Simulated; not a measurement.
# Infrared lines of Cu₂O

Cuprite (Cu₂O, space group Pn3̄m, No. 224), with a = 4.222 Å. Zone-centre modes computed with PBEsol by linear response (a plane-wave cutoff of 420 eV and 8 × 8 × 8 k-points), at the computed lattice constants. Each line is drawn with a width of 6 cm⁻¹, chosen for the plot; the lines are those of transverse modes, and the longitudinal ones of polar modes lie higher.

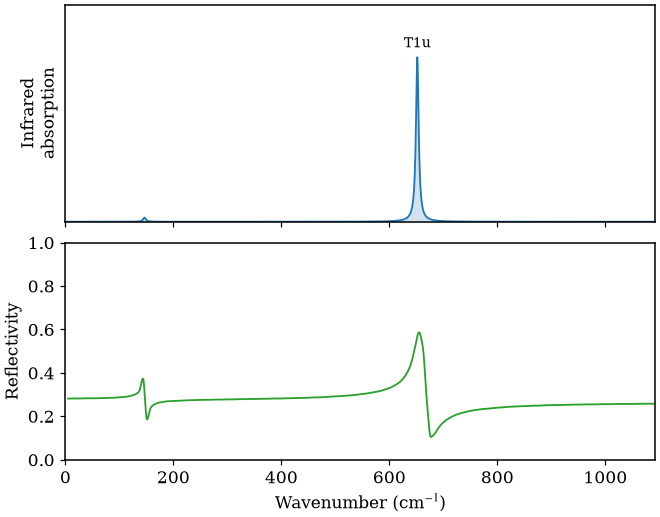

Of the 18 modes at the zone centre three are acoustic. The other 15 lie at six frequencies. The strongest infrared line is the T1u one at 651.7 cm⁻¹. The vibrations raise the dielectric constant from 9.75 (electrons alone) to 10.67. The reflectivity treats each mode as an oscillator whose damping is assumed to be 2 % of its frequency.

| frequency (cm⁻¹) | modes | symmetry | infrared (strongest = 100) |
| --- | --- | --- | --- |
| 68.2 | 3 | T2u | 0 |
| 84.0 | 2 | Eu | 0 |
| 146.5 | 3 | T1u | 2.5 |
| 359.1 | 1 | A2u | 0 |
| 532.4 | 3 | T2g | 0 |
| 651.7 | 3 | T1u | 100 |

Cost of the run (DFPT phonons, PBEsol, Cu2O, 6 atoms, k-mesh 8×8×8, cutoff 420 eV): 52 s of wall time on 8 threads of Arm Neoverse V2, shared host.
